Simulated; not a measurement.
# Density of states and valence spectrum of TiNI

TiNI in the orthorhombic space group Pmmn; a = 3.515 Å, b = 3.941 Å and c = 8.955 Å. Calculated with the r²SCAN functional (a plane-wave cutoff of 500 eV and 8 × 8 × 4 k-points); the density of states was taken on 12 × 10 × 6 k-points. Each shell's density of states is weighted with its atomic cross section and its angular factor (linearly polarised light, analyser at 0°) and broadened (Gaussian of 0.35 eV, Lorentzian of 0.05 eV growing by 0.05 eV per eV of depth).

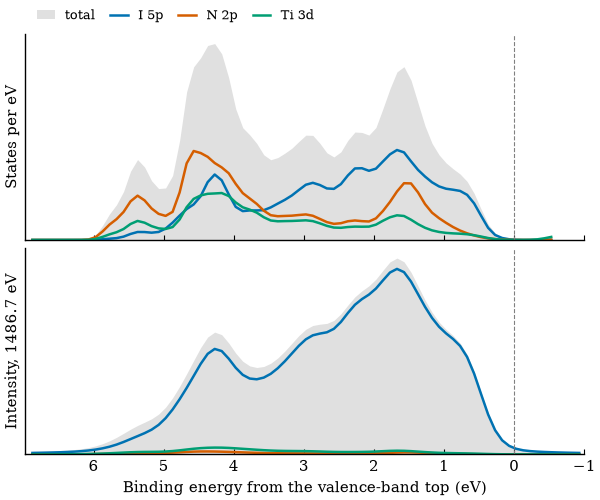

Of the filled states in the plot 43 % are I 5p, but they give 91 % of the intensity that these states yield at 1486.7 eV, since their cross section per electron is the larger one. In the plot the spectrum peaks at 1.7 eV (I 5p, 94 %) and 4.3 eV (I 5p, 86 %). Another strong line lies outside the plot: I 5s at 12.7 eV. Deeper filled states (mostly N 2s, near 15.0 eV) aren't shown.

The levels are Kohn–Sham ones, so measured peaks can lie elsewhere, and satellites and background are missing. Spin–orbit coupling is left out; with I it would split and shift some states.

Measured cost: 23 s on 4 threads of Intel Xeon Platinum 8375C at 2.90GHz (Ice Lake), shared host (SCF, fields at the nuclei and DOS, r2SCAN, TiIN, 6 atoms, k-mesh 8×8×4, cutoff 500 eV, dense mesh 12×10×6).
